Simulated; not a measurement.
# ZnH2S2 (model structure): second-harmonic generation and kin

Aim: the second-order susceptibility of ZnH2S2 (model structure), which has no centre of inversion. The cell was made here by substitution or stacking, whether or not such a phase is known.

Main program and level: unnamed code; DFT, PBE, plane-wave PAW, default files, scalar-relativistic, independent-particle optical response without local fields.

### 1. Starting point

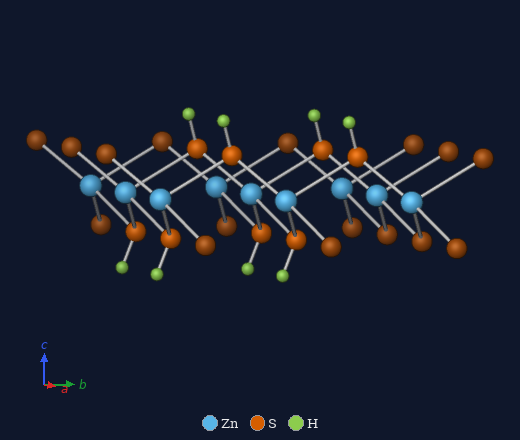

Start, viewed from the side, with the c axis up; zinc blue, sulfur orange, hydrogen green. 2×2×1 cells are drawn. Some periodic images of atoms are drawn too.

The cell holds 5 atoms: 1 Zn, 2 S and 2 H. Cell: a = 3.942 Å, b = 3.942 Å, c = 33.445 Å, α = 90.0°, β = 90.0°, γ = 62.1°. All O replaced by S in a single layer of ZnH2O2. Vacuum lies along c. The height across the vacuum is the one that the program set for its solve, not the one typed.

### 2. Relaxation

Spectra hang on bond lengths, so the cell is first brought to its minimum.

This step: DFT, PBE, plane-wave PAW, default files, scalar-relativistic, relaxation.

File input.yaml:

```yaml
crystal:
  lattice:
    - [3.94244933, 0.0, 0.0]
    - [1.84706976, 3.48299298, 0.0]
    - [0.0, 0.0, 19.94594595]
  atoms:
    - { symbol: Zn, position: [0.0, 0.0, 0.5] }
    - { symbol: S, position: [0.35862698, 0.25933298, 0.43365282] }
    - { symbol: S, position: [0.74066702, 0.64137302, 0.56634718] }
    - { symbol: H, position: [0.46454959, 0.12078159, 0.37910964] }
    - { symbol: H, position: [0.87921841, 0.53545041, 0.62089036] }
  periodic: [true, true, false]
kpoints:
  mp_grid: { grid: [8, 8, 1] }
scf:
  occupations: { method: fermi_dirac, width: 0.05 }
hamiltonian:
  xc: pbe
  pseudopotentials: { kind: paw }
output:
  forces: true
  stress: true
relax:
  f_tol: 0.02
  max_steps: 50
  cell: {}
```

Launch:

```bash
dft run input.yaml --threads 4 --pin off --max-ram 8192MiB --backend cpu --events-out ev --progress --plain --runs-dir out
```

Numbers of over 12 decimals in the logs are rounded to 6 here.

Output:

```text
[...]
cell:  # Å, volume = 495.6391 Å³
    - [3.741855, -0.905124, 0]
    - [0.953449, 3.729834, 0]
    - [0, 0, 33.445090]
  atoms:
    - { symbol: Zn, position: [-0.160703, 0.160703, 0.298189] }
    - { symbol: S, position: [0.337877, 0.201286, 0.257321] }
    - { symbol: S, position: [0.798714, 0.662123, 0.339058] }
    - { symbol: H, position: [0.342868, -0.124306, 0.241690] }
    - { symbol: H, position: [1.124306, 0.657132, 0.354689] }
[key lines of the parts left out:]
SCF converged after 8 iterations
Free energy (F): -5156.920598 eV
Fermi energy:    -4.381222 eV
P = ½ c Tr σ = 0.0016 N/m
```

Elapsed: 46 s, on 4 threads of Intel Xeon 6975P-C (Granite Rapids), shared host; peak memory 0.78 GiB.

With the open boundary the program solves in a cell lengthened to 33.4 Å along the normal; volumes below are of that cell.

Relaxation path:

```
step  energy less that of the first step (eV)  largest force component (eV/Å)  volume (Å³)
   1                                   0.0000                          5.6749       459.25
   2                                  -0.7383                          1.6075       457.59
   3                                  -0.8268                          0.6675       454.79
   4                                  -0.9460                          0.4051       452.77
   5                                  -1.0555                          0.3325       453.32
   6                                  -1.1444                          0.8331       454.23
   7                                  -1.2889                          0.4566       462.10
   8                                  -1.3967                          0.1882       468.83
   9                                  -1.4483                          0.1178       471.54
  10                                  -1.4870                          0.2917       474.82
  11                                  -1.4970                          0.0678       481.92
  12                                  -1.4587                          0.6118       473.48
  13                                  -1.4980                          0.0399       479.52
  14                                  -1.4991                          0.0104       479.80
 15*                                  -1.5334                          0.0126       479.80
  16                                  -1.5488                          0.0303       485.53
  17                                  -1.5588                          0.1033       493.07
  18                                  -1.5598                          0.0284       495.79
  19                                  -1.5600                          0.0180       495.64
 20*                                  -1.5626                          0.0183       495.64
```

Relaxation steps marked * repeat the geometry before them on a plane-wave basis chosen anew for their cell, so energy and pressure can jump there. Relaxation step 12 was tried and not accepted.

Forces are held to the 2 operations that the run works with; a distortion that breaks them can't arise in this run.

```
cell as run  before  after   change
      a (Å)   3.942  3.850   -2.4 %
      b (Å)   3.942  3.850   -2.4 %
      γ (°)   62.06  89.26  +43.8 %
```

The atoms that moved most (Å, along periodic axes as changes of fractional coordinates times the final cell, across vacuum about the mean position):

```
atom      dx      dy      dz  length
  H5   1.033   0.232  -0.522   1.180
  H4  -0.689  -0.804   0.522   1.180
 Zn1  -0.448   0.745   0.000   0.869
  S2  -0.133  -0.198  -0.044   0.242
  S3   0.237   0.025   0.044   0.242
```

The relaxation ends with a largest force component of 0.018 eV/Å.

### 3. Ground state and bands

First the ground state: is it a metal or has it a gap?

This step: DFT, PBE, plane-wave PAW, default files, scalar-relativistic, ground state.

File input.yaml:

```yaml
crystal:
  lattice:
    - [3.741854719, -0.9051240989, 0.0]
    - [0.9534493689, 3.7298338668, 0.0]
    - [0.0, 0.0, 18.78]
  atoms:
    - { symbol: Zn, position: [-0.1607028097, 0.1607028097, 0.5] }
    - { symbol: S, position: [0.3378773994, 0.2012861761, 0.427217168] }
    - { symbol: S, position: [0.7987138239, 0.6621226006, 0.572782832] }
    - { symbol: H, position: [0.3428675981, -0.1243059882, 0.399381214] }
    - { symbol: H, position: [1.1243059882, 0.6571324019, 0.600618786] }
kpoints:
  mp_grid: { grid: [7, 7, 1] }
  band_path:
    path:
      - [0.0, 0.0, 0.0]
      - [0.49361508, -0.49361508, 0.0]
      - [0.50638492, 0.49361508, 0.0]
      - [0.5, 0.5, 0.0]
      - [0.0, 0.0, 0.0]
    npoints: 15
scf:
  occupations: { method: fermi_dirac, width: 0.05 }
  n_extra_bands: 9
hamiltonian:
  xc: pbe
  pseudopotentials: { kind: paw }
output:
  forces: true
  stress: true
  populations: true
  write_bands: true
```

Output:

```text
[...]
Crystal: 5 atoms, lattice volume = 278.310 Å³
Basis set: ecut = 420 eV, 5479 PW (Γ), exchange–correlation on 54×54×256 points (8 copies of the dense FFT grid, shifted against one another)
Bands: 22, of which v1, the nominal top of the filled ones, is band 13 counted from 1 (12 counted from 0)
[...]
k-points: 16 of 49 (time reversal used)
[...]
SCF 1 converged in 8 iterations: F = -5156.920406 eV  dr2 = 5.23e-10
[...]
SCF converged after 8 iterations
[...]
Free energy (F): -5156.920406 eV
[...]
Fermi energy:    -1.787680 eV
[...]
```

Wall time 3.7 s (4 threads); peak memory 0.66 GiB.

Numbers from this step:

| Property | Result |
| --- | --- |
| free energy | -5156.9204 eV |
| Fermi energy | -1.788 eV |
| gap by band count | 3.755 eV |
| electrons | 26 |
| symmetry operations | 2 |
| gap on the k-mesh | 3.755 eV |
| gap on the path | 3.755 eV |
| least direct gap on the path | 3.755 eV |

There is a gap, 3.75 eV on the path. The cell is left with forces up to 0.02 eV/Å after its relaxation.

### 4. Spectrum

With the density converged, the vertical transitions are summed over the zone.

This step: DFT, PBE, plane-wave PAW, default files, scalar-relativistic, independent-particle optical response without local fields.

input.yaml, the sections that differ from step 3:

```yaml
kpoints:
  mp_grid: { grid: [7, 7, 1] }
scf:
  occupations: { method: fixed }
output:
  optics:
    e_range: [0, 10]
    de: 0.05
    sigma: 0.1
    nscf_kmesh: { grid: [10, 10, 1] }
    bands: { spectra_wanted_up_to: 10 }
# crystal, hamiltonian: as in step 3
```

Output:

```text
[...]
Crystal: 5 atoms, lattice volume = 278.310 Å³
Basis set: ecut = 420 eV, 5479 PW (Γ)
Bands: 18, of which v1, the nominal top of the filled ones, is band 13 counted from 1 (12 counted from 0)
Symmetry: 2 space group operations
[...]
k-points: 16 of 49 (time reversal used)
[...]
SCF iter   1: F=—  HF=-5156.919189 eV  |F-HF|=—  |Δ(HF+E_count)|=         —  Δρ=9.95e-4  dr2=2.21e-3  ethr=1.77e-3  ⟨swp⟩=4.6  Hψ=1451  notcnv=0  defer=37
[...]
SCF iter  10: F=-5156.920467 eV  HF=-5156.920467 eV  |F-HF|=1.82e-12  |Δ(HF+E_count)|=  3.00e-11  Δρ=2.86e-8  dr2=1.60e-12  ethr=1.00e-12  ⟨swp⟩=11.2  Hψ=1535  notcnv=0
SCF 1 converged in 10 iterations: F = -5156.920467 eV  dr2 = 1.60e-12
[...]
NSCF: frozen V_eff on 31 k-points
[...]
output.optics: what the bands over the 38 summed would add to eps1, eps2 and the energy-loss function is held between a lower and an upper bound (10 Lanczos steps). eps1, eps2 and their loss function (loss_summed_bands) are given on every row as the summed bands alone make them. Along an axis, on a row where the two bounds hold the loss function to about 1 % of the greater of itself and 0.5 % of |1/eps|, its cell (loss_completed) is given, with the completed eps1 and eps2 that it is formed of (a cell that is left empty reads nan in the table and null in the record). The two bounds hold it so along every axis on all 201 rows up to 10.000 eV. [rest of the remark cut]
SCF converged after 10 iterations
Free energy (F): -5156.920467 eV
[...]
Internal energy: -5156.920467 eV  (E = F + TS)
E sigma→0 (E₀):  -5156.920467 eV
Fermi energy:    -3.706060 eV
[...]
--- Band table (eV; the first three rows and the last of 16) ---
  k-point 0: bands = [... 9 lower, -5.2861, -4.2183, -4.0286, -3.7061, 0.0486, 0.7052, 1.1740, 1.5586, ... 1 higher]
  k-point 1: bands = [... 9 lower, -5.4976, -4.5824, -4.0800, -3.7277, 0.4392, 0.9079, 1.6516, 1.9889, ... 1 higher]
  k-point 2: bands = [... 9 lower, -6.1439, -4.8199, -4.0542, -3.8345, 0.7733, 1.1054, 2.1630, 2.7459, ... 1 higher]
  k-point 15: bands = [... 9 lower, -7.4313, -5.5688, -4.8069, -4.6629, 1.6925, 2.0347, 2.0506, 2.2525, ... 1 higher]
```

It took 12 s on 4 threads; peak memory 0.93 GiB.

In the SCF lines HF is the Harris–Foulkes energy and dr2 the Hartree energy of the density residual, in eV; the loop may stop once dr2 is under the threshold and the program's other checks hold. Hψ counts applications of the Hamiltonian.

Numbers from this step:

| Quantity | Value |
| --- | --- |
| static polarisability along x | 1.619 Å |
| onset (0.5 % absorbance, or the direct gap if higher) | 3.773 eV |
| strongest absorbance peak | 7.802 eV |
| peak absorbance | 13.87 % |
| least direct gap on the mesh | 3.755 eV |
| bands summed | 38 |
| spectra valid up to | 13.92 eV |
| program's estimate of the k-sum error in Im epsilon | 0.19 % |
| electrons in the f-sum | 13.55 |

The absorbance of the free sheet has structure finer than the step of the table below, so its rows give means over 1 eV, whole bins alone (the curve runs from 0 to 10 eV). Peaks (eV: height): E ∥ x 4.8: 10.7, 6.2: 11.7, 6.6: 11.5, 7.8: 13.9; E ∥ y 4.8: 11.2, 6.6: 13.7, 7.8: 12.7.

Absorbance of the free sheet against photon energy; means over each step:

```
photon energy (eV)  E ∥ x (%)  E ∥ y (%)
                 3          0          0
                 4       1.12       1.08
                 5       7.69       7.46
                 6       9.18       9.26
                 7       10.1       10.3
                 8       12.2       11.5
                 9       9.28       9.79
```

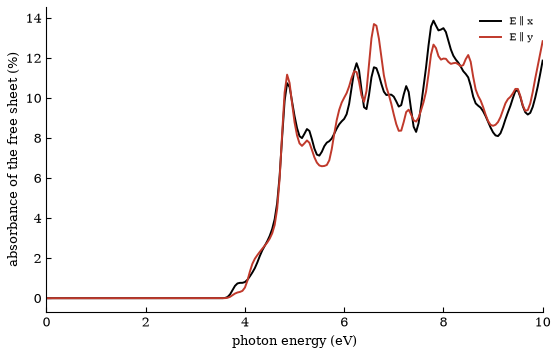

Absorbance of the free sheet against photon energy.

### 5. Second-order susceptibility

Perturbation theory gives the static χ(2) as a third derivative of the energy, with local fields and without empty bands; it vanishes with a centre of inversion.

This step: DFT, PBE, plane-wave PAW, default files, scalar-relativistic, static second-order response by perturbation theory.

input.yaml: that of step 4 with these lines changed.

```diff
@@ -11,2 +11,3 @@
     - { symbol: H, position: [1.1243059882, 0.6571324019, 0.600618786] }
+  periodic: [true, true, false]
 kpoints:
@@ -18,8 +19,3 @@
   pseudopotentials: { kind: paw }
-output:
-  optics:
-    e_range: [0, 10]
-    de: 0.05
-    sigma: 0.1
-    nscf_kmesh: { grid: [10, 10, 1] }
-    bands: { spectra_wanted_up_to: 10 }
+dielectric:
+  raman: true
```

Output:

```text
[...]
Crystal: 5 atoms, lattice volume = 464.717 Å³
Basis set: ecut = 420 eV, 9125 PW (Γ), exchange–correlation on 54×54×432 points (8 copies of the dense FFT grid, shifted against one another)
Bands: 18, of which v1, the nominal top of the filled ones, is band 13 counted from 1 (12 counted from 0)
[...]
k-points: 25 of 49 (irreducible under 1 space group operation, time reversal used)
[...]
SCF 1 converged in 9 iterations: F = -5156.920396 eV  dr2 = 3.30e-11
[...]
DFPT response loops at Γ: preconditioner auto → none (the input reference at scf.mixing.eps_inf says where Resta's filter doesn't serve); β = 0.50; Broyden in place of MSR1
[...]
Bands: 14, of which v1, the nominal top of the filled ones, is band 13 counted from 1 (12 counted from 0)
k-points: 32 of 64 (irreducible under 1 space group operation, time reversal used)
[...]
SCF 1 converged in 6 iterations: F = -5156.917703 eV  dr2 = 7.70e-11
[...]
WARN: field response: the Raman tensors and χ⁽²⁾ stand inside a basis, whose 8×8×1 points do not settle the susceptibility there: take them as unconverged, whatever they are read to err by, and compare with a denser kpoints.mp_grid
WARN: field response: inside a basis, on 8×8×1 points, no mesh in reach settles it: take ε∞, Z* and everything formed from them with what they may err, as stated (eps_inf_uncertainty, zstar_uncertainty_e), and compare with field_mesh: kpoints on a denser kpoints.mp_grid
SCF converged after 9 iterations
Free energy (F): -5156.920396 eV
[...]
Fermi energy:    -6.305797 eV
[...]
ε∞ (high-frequency dielectric tensor):
[...]
α∞ (the layer's polarisability for a field applied outside it; Å, Gaussian; ε∞ is over the cell's 31.358 Å):
[...]
solved inside a basis spanned on kpoints, on 8×8×1 k-points, which do not settle them: ε∞ is read to err by 4.2e-3, Z* by 1.6e-2 e (field_mesh: kpoints solves on kpoints); Z* is corrected for what the basis lacks
[...]
```

Wall time 2 min (4 threads); peak memory 2 GiB; 7.2 min of CPU time.

This step gave:

- largest chi(2) component at low energy: 5.071 nm pm/V

Static second-order susceptibility, cell value times cell height. Chi2, by row:

```
component  χ(2) (nm·pm/V)
      xxx            5.07
      xxy           -0.79
      xxz           -0.74
      xyy           -2.73
      xyz            0.39
      yyy            -3.1
      yyz            0.74
      yzz           -0.06
```

### 6. Outcome

| Property | Result |
| --- | --- |
| gap on the path | 3.75 eV |
| least direct gap on the path | 3.75 eV |
| static polarisability along x | 1.62 Å |
| onset (0.5 % absorbance, or the direct gap if higher) | 3.77 eV |
| strongest absorbance peak | 7.80 eV |
| peak absorbance | 13.9 % |
| largest chi(2) component at low energy (second-order susceptibility) | 5.07 nm pm/V |

**Reading.** The largest component at low energy is 5.07 nm pm/V. In the base spectrum excitons and phonon-assisted transitions are missing, and so are local fields; PBE gaps are as a rule too small, which pulls the onset down and the polarisability up. In the base run ε includes the program's bounded estimate of what the bands above those summed add. In the base run the cell is 18.8 Å high, and the in-plane polarisability is (ε − 1) times that height over 4π; a run in another cell uses its own height.

[Logs are printed without paths, hosts, clocks, repeated set-up lines and the standing remarks that a program may print on its own settings, such as how far it seeks lower states.]

[Hosts, paths, dates, database ids (printed as entryN), source tags and the programs' standing remarks are cut or masked in the printed files.]
